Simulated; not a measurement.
# Infrared lines of NiO

NiO, cubic, space group Fm3̄m (No. 225); a = 4.143 Å. The modes were computed with LDA+U by linear response (a plane-wave cutoff of 420 eV and 10 × 10 × 10 k-points), at the computed lattice constants. Each line is drawn with a width of 6 cm⁻¹, chosen for the plot; the lines are those of transverse modes, and the longitudinal ones of polar modes lie higher.

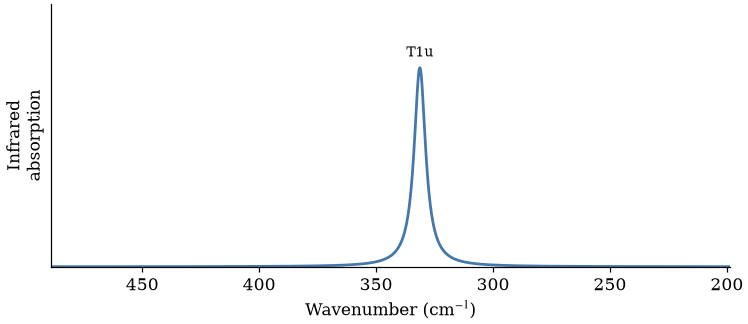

With two atoms in the primitive cell there are 3 optical modes. The two transverse ones lie at 331.3 cm⁻¹; the longitudinal one is lifted by its electric field. The vibrations raise the dielectric constant from 5.65 (electrons alone) to 17.30. By the Lyddane–Sachs–Teller relation the longitudinal partner of the single infrared mode then lies at 580 cm⁻¹.

The run is spin-polarised and ferromagnetic; other magnetic orders weren't compared here.

Cost of the run (DFPT phonons, LDA+U, spin-polarised, NiO, 2 atoms, k-mesh 10×10×10, cutoff 420 eV): 83 s of wall time on 4 threads of Arm Neoverse N1, shared host.
